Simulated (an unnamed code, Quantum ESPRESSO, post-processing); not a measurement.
# Pt(100) under a row of overlayers, part 2 of 2

Aim: how a monolayer of each of several elements shifts the work function of Pt(100).

Quantum ESPRESSO 7.5; plane-wave DFT, PBE, GBRV ultrasoft pseudopotentials; geometry by the unnamed code with PAW datasets.

So far. Step 8 (Ground state, Ag overlayer): Inside the slab this potential holds the local part of the pseudopotentials, which can be repulsive at the nuclei; only its value in the vacuum has a meaning of its own. Step 9 (Projections on atomic orbitals, Ag overlayer): The atomic orbitals miss 0.1 % of the occupied states; for empty states the projections can miss much more.

**10. Geometry from the unnamed code, Au overlayer**

Level of this step: plane-wave DFT, PBE, unnamed-code PAW (unnamed code).

System of this step: Pt(100), 5 layers, one monolayer of Au on hollow sites. The cell holds 6 atoms: 5 Pt and 1 Au. Its edges and angles: a = 2.772 Å, b = 2.772 Å, c = 26.840 Å, α = 90.0°, β = 90.0°, γ = 90.0°. It derives from Pt. Vacuum lies along c.

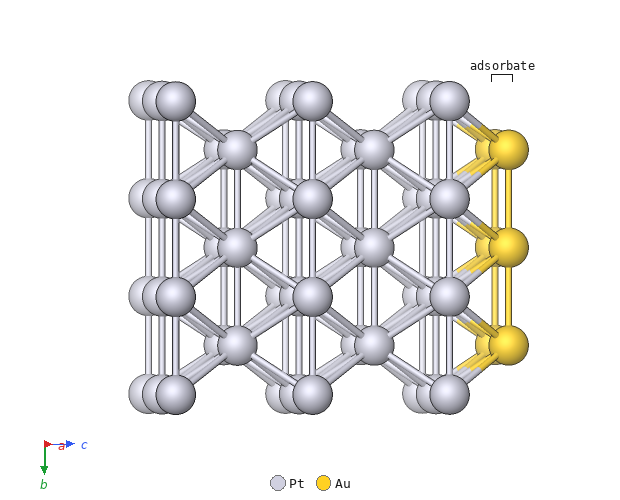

The cell of this step (platinum light grey, gold yellow). 2×3×1 cells are drawn. Some periodic images of atoms are drawn too.

Input file input.yaml:

```yaml
crystal:
  lattice:
    - [2.7718585823, 0.0, 0.0]
    - [0.0, 2.7718585823, 0.0]
    - [0.0, 0.0, 26.84]
  atoms:
    - { symbol: Pt, position: [0.0, 0.0, 0.3092399404] }
    - { symbol: Pt, position: [0.5, 0.5, 0.3822652757] }
    - { symbol: Pt, position: [0.0, 0.0, 0.455290611] }
    - { symbol: Pt, position: [0.5, 0.5, 0.5283159463] }
    - { symbol: Pt, position: [0.0, 0.0, 0.6013412817] }
    - { symbol: Au, position: [0.5, 0.5, 0.671607602] }
kpoints:
  mp_grid: { grid: [10, 10, 1] }
hamiltonian:
  xc: pbe
scf:
  occupations: { method: fermi_dirac, width: 0.1 }
  convergence: { dr2_threshold: 1.0e-08 }
efield:
  axis: 3
  dipole_correction: true
  ramp_position: 0.97
  ramp_width: 0.04
relax:
  f_tol: 0.01
  constraints: [{ sites: [0, 1, 2] }]
output:
  write_potential: true
  write_density: true
  volumetric_format: npy
```

The run is started by

```sh
$ dft run input.yaml --threads 4 --pin off --max-ram 8192MiB --backend cpu --events-out ev --progress --plain --runs-dir out
```

The job ended after 28 s (4 threads of Arm Neoverse V2, shared host; peak memory 0.67 GiB; 1.8 min of CPU time).

Step by step:

| step | energy less that of the first step (eV) | largest force component (eV/Å) |
| --- | --- | --- |
| 1 | 0.0000 | 1.8731 |
| 2 | -0.1934 | 0.5203 |
| 3 | -0.2475 | 0.0987 |
| 4 | -0.2480 | 0.0140 |
| 5 | -0.2480 | 0.0002 |

Forces are held to the 8 operations that the run works with; a distortion that breaks them can't arise in this run.

The atoms that moved most (Å):

| atom | dx | dy | dz | length |
| --- | --- | --- | --- | --- |
| Au6 | 0.000 | 0.000 | 0.388 | 0.388 |
| Pt5 | 0.000 | 0.000 | 0.121 | 0.121 |
| Pt4 | 0.000 | 0.000 | 0.064 | 0.064 |

Final coordinates:

```cif
data_structure
_symmetry_space_group_name_H-M 'P 1'
_symmetry_Int_Tables_number 1
_cell_length_a 2.7719
_cell_length_b 2.7719
_cell_length_c 26.8400
_cell_angle_alpha 90.000
_cell_angle_beta 90.000
_cell_angle_gamma 90.000
_cell_volume 206.22
loop_
_atom_site_label
_atom_site_type_symbol
_atom_site_fract_x
_atom_site_fract_y
_atom_site_fract_z
_atom_site_occupancy
Pt1 Pt 0.00000 0.00000 0.30924 1
Pt2 Pt 0.50000 0.50000 0.38227 1
Pt3 Pt 0.00000 0.00000 0.45529 1
Pt4 Pt 0.50000 0.50000 0.53069 1
Pt5 Pt 0.00000 0.00000 0.60586 1
Au6 Au 0.50000 0.50000 0.68605 1
```

The relaxation lowers the energy by 41 meV an atom. Held were the atoms numbered 1, 2 and 3; the forces quoted are those on the free ones.

Read from the output:

| Item | Value |
| --- | --- |
| free energy | -75763.1178 eV |
| energy at zero smearing | -75762.9778 eV |
| smearing term TS | 0.2800 eV |
| Fermi energy | 7.181 eV |
| work function of the upper face | 5.264 eV |
| work function of the lower face | 5.638 eV |
| dipole along the normal | 0.01587 e·Å |

**11. Self-consistent run, Au overlayer**

Level of this step: plane-wave DFT, PBE, GBRV ultrasoft pseudopotentials (Quantum ESPRESSO 7.5).

Input file Au.esm.in:

```
&control
  prefix = 'Au.esm'
  outdir = './out'
  pseudo_dir = './pseudo'
  calculation = 'scf'
  tprnfor = .true.
/
&system
  ibrav = 0
  nat = 6
  ntyp = 2
  ecutwfc = 40
  ecutrho = 200
  occupations = 'smearing'
  smearing = 'mv'
  degauss = 0.02
  assume_isolated = 'esm'
  esm_bc = 'bc1'
/
&electrons
  conv_thr = 1e-07
  mixing_beta = 0.4
  electron_maxstep = 120
  mixing_mode = 'local-TF'
/
ATOMIC_SPECIES
  Pt  195.0840  pt_pbe_v1.4.uspp.F.UPF
  Au  196.9666  au_pbe_v1.uspp.F.UPF
CELL_PARAMETERS angstrom
  2.77185858230000 0.00000000000000 0.00000000000000
  0.00000000000000 2.77185858230000 0.00000000000000
  0.00000000000000 0.00000000000000 26.84000000000000
ATOMIC_POSITIONS crystal
  Pt  0.000000000000 0.000000000000 -0.188404780231
  Pt  0.500000000000 0.500000000000 -0.115379444931
  Pt  0.000000000000 0.000000000000 -0.042354109631
  Pt  0.500000000000 0.500000000000 0.033047235521
  Pt  0.000000000000 0.000000000000 0.108216710322
  Au  0.500000000000 0.500000000000 0.188404780231
K_POINTS automatic
  10 10 1 0 0 0
```

The run is started by

```sh
$ OMP_NUM_THREADS=1 mpirun -n 4 pw.x -nk 4 -in Au.esm.in > Au.esm.out
```

The run ended without convergence. The estimated SCF accuracy went from 1.95e+03 Ry in the first cycle kept to 13.5 Ry at best and 3.08e+04 Ry in the last.

More iterations help only where the error still falls; otherwise the mixing, the start or the set-up has to change.

**12. Relaxation with the unnamed code, Pd overlayer**

Level of this step: plane-wave DFT, PBE, unnamed-code PAW (unnamed code).

System of this step: Pt(100), 5 layers, one monolayer of Pd on hollow sites. The cell holds 6 atoms: 5 Pt and 1 Pd. Its edges and angles: a = 2.772 Å, b = 2.772 Å, c = 26.840 Å, α = 90.0°, β = 90.0°, γ = 90.0°. It derives from Pt. Vacuum lies along c.

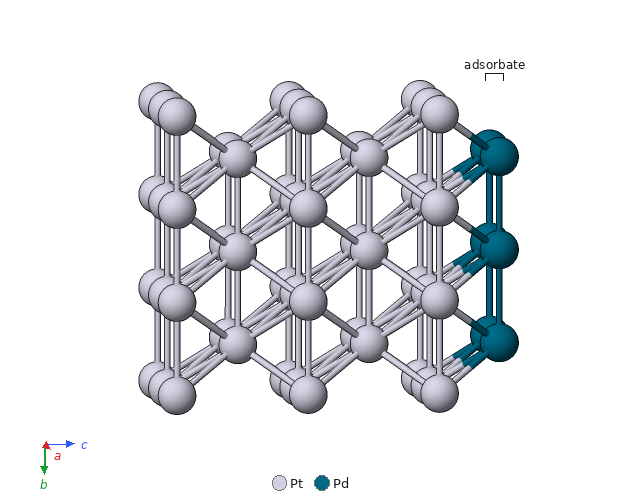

The cell of this step (platinum light grey, palladium blue). 2×3×1 cells are drawn. Some periodic images of atoms are drawn too.

input.yaml is the input of step 10 with these lines changed:

```diff
@@ -11,3 +11,3 @@
     - { symbol: Pt, position: [0.0, 0.0, 0.6013412817] }
-    - { symbol: Au, position: [0.5, 0.5, 0.671607602] }
+    - { symbol: Pd, position: [0.5, 0.5, 0.6732102628] }
 kpoints:
```

The run is started by

```sh
$ dft run input.yaml --threads 4 --pin off --max-ram 8192MiB --backend cpu --events-out ev --progress --plain --runs-dir out
```

The job ended after 18 s (4 threads; peak memory 0.66 GiB; 68 s of CPU time).

The steps of the relaxation:

| step | energy less that of the first step (eV) | largest force component (eV/Å) |
| --- | --- | --- |
| 1 | 0.0000 | 0.2869 |
| 2 | -0.0310 | 0.0710 |
| 3 | -0.0323 | 0.0014 |

Forces are held to the 8 operations that the run works with; a distortion that breaks them can't arise in this run.

The atoms that moved most (Å):

| atom | dx | dy | dz | length |
| --- | --- | --- | --- | --- |
| Pd6 | 0.000 | 0.000 | 0.163 | 0.163 |
| Pt5 | 0.000 | 0.000 | 0.121 | 0.121 |
| Pt4 | 0.000 | 0.000 | 0.064 | 0.064 |

Final coordinates:

```xyz
6
Lattice="2.7719 0.0000 0.0000 0.0000 2.7719 0.0000 0.0000 0.0000 26.8400" Properties=species:S:1:pos:R:3
Pt    0.0000    0.0000    8.3000
Pt    1.3859    1.3859   10.2600
Pt    0.0000    0.0000   12.2200
Pt    1.3859    1.3859   14.2436
Pt    0.0000    0.0000   16.2606
Pd    1.3859    1.3859   18.2325
```

The relaxation lowers the energy by 5 meV an atom. Held were the atoms numbered 1, 2 and 3; the forces quoted are those on the free ones.

This step gave:

```
free energy                     : -69586.4876 eV
energy at zero smearing         : -69586.3187 eV
smearing term TS                : 0.3377 eV
Fermi energy                    : 6.946 eV
work function of the upper face : 5.030 eV
work function of the lower face : 5.656 eV
dipole along the normal         : 0.02660 e·Å
```

**13. SCF with pw.x, Pd overlayer**

Level of this step: plane-wave DFT, PBE, GBRV ultrasoft pseudopotentials (Quantum ESPRESSO 7.5).

Input file Pd.esm.in:

```
&control
  prefix = 'Pd.esm'
  outdir = './out'
  pseudo_dir = './pseudo'
  calculation = 'scf'
  tprnfor = .true.
/
&system
  ibrav = 0
  nat = 6
  ntyp = 2
  ecutwfc = 40
  ecutrho = 200
  occupations = 'smearing'
  smearing = 'mv'
  degauss = 0.02
  assume_isolated = 'esm'
  esm_bc = 'bc1'
/
&electrons
  conv_thr = 1e-07
  mixing_beta = 0.4
  electron_maxstep = 120
  mixing_mode = 'local-TF'
/
ATOMIC_SPECIES
  Pt  195.0840  pt_pbe_v1.4.uspp.F.UPF
  Pd  106.4200  pd_pbe_v1.4.uspp.F.UPF
CELL_PARAMETERS angstrom
  2.77185858230000 0.00000000000000 0.00000000000000
  0.00000000000000 2.77185858230000 0.00000000000000
  0.00000000000000 0.00000000000000 26.84000000000000
ATOMIC_POSITIONS crystal
  Pt  0.000000000000 0.000000000000 -0.185030945956
  Pt  0.500000000000 0.500000000000 -0.112005610656
  Pt  0.000000000000 0.000000000000 -0.038980275356
  Pt  0.500000000000 0.500000000000 0.036414321445
  Pt  0.000000000000 0.000000000000 0.111563655591
  Pd  0.500000000000 0.500000000000 0.185030945956
K_POINTS automatic
  10 10 1 0 0 0
```

The run is started by

```sh
$ OMP_NUM_THREADS=1 mpirun -n 4 pw.x -nk 4 -in Pd.esm.in > Pd.esm.out
```

Numbers from this step:

```
free energy                                                    : -17035.1000 eV
Fermi energy                                                   : -5.37 eV
vacuum line at the lower end of the cell, over the Fermi level : 5.679 eV
vacuum line at the upper end of the cell, over the Fermi level : 5.061 eV
```

The potential energy, planar mean oscillates, so the rows of the table below give means over windows of 2.02 Å about each position, cut where the curve ends. Its maxima inside the range that stand out by 2 % of the span (Å: eV): -4.0: -2.37, -2.0: -2.63, 0.0: -1.93, 2.0: -1.91, 4.0: -1.57. Its minima: -4.9: -20.9, -3.0: -21.4, -1.0: -21.3, 1.0: -21.3, 3.0: -21.1, 4.9: -9.47.

Electrostatic potential energy of an electron; zero at the Fermi level. The potential energy, planar mean by z; means over each step:

| z (Å) | potential energy, planar mean (eV) |
| --- | --- |
| -12.41 | 5.68 |
| -10.39 | 5.68 |
| -8.37 | 5.66 |
| -6.35 | 1.46 |
| -4.33 | -12.2 |
| -2.31 | -12.6 |
| -0.29 | -11.8 |
| 1.73 | -11.8 |
| 3.75 | -10.1 |
| 5.77 | -1.83 |
| 7.79 | 4.99 |
| 9.81 | 5.06 |
| 11.83 | 5.06 |

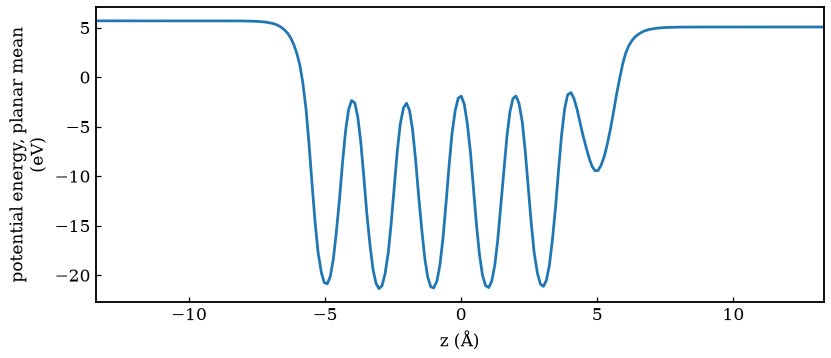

Potential energy, planar mean, plotted against z.

The covered face stands at 5.06 eV against 5.71 eV when clean.

Inside the slab this potential holds the local part of the pseudopotentials, which can be repulsive at the nuclei; only its value in the vacuum has a meaning of its own.

**14. Projections on atomic orbitals, Pd overlayer**

Input file Pd.pdos.in:

```
&projwfc
  prefix = 'Pd.esm'
  outdir = './out'
  filpdos = 'Pd.pdos'
  Emin = -13.37
  Emax = -1.37
  DeltaE = 0.1
  ngauss = 0
  degauss = 0.01
/
```

The run is started by

```sh
$ OMP_NUM_THREADS=1 mpirun -n 4 projwfc.x -in Pd.pdos.in > Pd.pdos.out
```

Numbers from this step:

| Quantity | Value |
| --- | --- |
| spilling of the projection | 6.00e-4 |

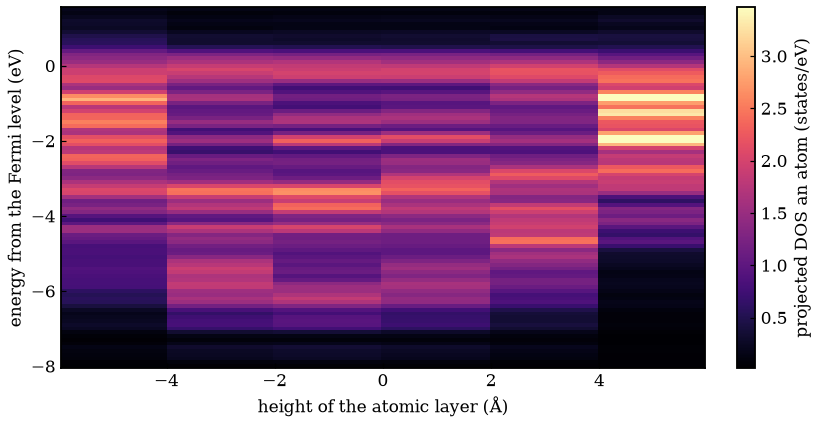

Projected DOS an atom over height of the atomic layer and energy from the Fermi level. Columns are the atomic layers from the bottom up.

The atomic orbitals miss 0.1 % of the occupied states; for empty states the projections can miss much more.

**15. The series side by side**

Against the clean face, with Pauling's electronegativity for orientation:

| overlayer | electronegativity | height over the top plane (Å) | change of work function (eV) | step from the unnamed code's dipole (eV) |
| --- | --- | --- | --- | --- |
| Ag | 1.93 | 2.11 | -1.26 | -1.20 |
| Pd | 2.2 | 1.97 | -0.65 | -0.64 |

All levels:

| level | covered face (eV) | bare face (eV) | unnamed code, covered face (eV) | dipole by the unnamed code (e Å) |
| --- | --- | --- | --- | --- |
| clean | 5.711 | 5.7 | 5.691 | -7.45e-4 |
| Cu | - | - | 4.38 | 0.05315 |
| Ag | 4.454 | 5.655 | 4.449 | 0.05042 |
| Au | - | - | 5.264 | 0.01587 |
| Pd | 5.061 | 5.679 | 5.03 | 0.0266 |

**16. A check by hand**

Under Ag the faces differ by -1.20 eV. By the Helmholtz relation p = −Δφ A/180.95 = +0.0510 e Å a cell, or +0.25 D; the unnamed code's dipole is +0.0504 e Å.

**17. Results**

| Item | Value |
| --- | --- |
| work function of the clean face | 5.71 eV |
| change under Ag | -1.26 eV |
| change under Pd | -0.65 eV |

What this shows: On a clean face of 5.71 eV the changes run from -1.26 eV (Ag) to -0.65 eV (Pd) (PBE, GBRV ultrasoft). Of 4 overlayers planned, 2 are shown; the others were not run or did not converge. The bare face moves by 0.04 eV over the row; it should not move at all, so the changes above are uncertain by about as much. Full 1×1 monolayers on one site are model structures; at this coverage neighbours depolarise each other, and real layers may take other sites or reconstruct. The upper layers were relaxed under PBE at the tabulated lattice constant. Spin-orbit coupling is left out; depending on the atoms that carry the levels of interest, it can split and shift them by tenths of an eV to an eV or more.

Comparison with the measured values:

```
                                                 quantity  measured  PBE, GBRV ultrasoft, clean
work function (clean (100) face, which reconstructs) (eV)       5.7             5.71 (+0.01 eV)
```

Measured values from arxiv:1902.07811 (2019).

How well it matches: The work function is off by +0.01 eV: good agreement. The grades are ours: good and fair within 3 and 7 % for the work function. Other measurements of the same face can differ from the value quoted by 0.1 to 0.2 eV.

[Logs are printed without paths, hosts, clocks, repeated set-up lines and the standing remarks that a program may print on its own settings, such as how far it seeks lower states.]

[Hosts, paths, dates, database ids (printed as entryN), source tags and the programs' standing remarks are cut or masked in the printed files.]

[Maps of the electrostatic potential energy from the unnamed code leave out the sawtooth potential of an applied field or a dipole correction, so their vacuum need not be flat; planar profiles and work functions include it.]
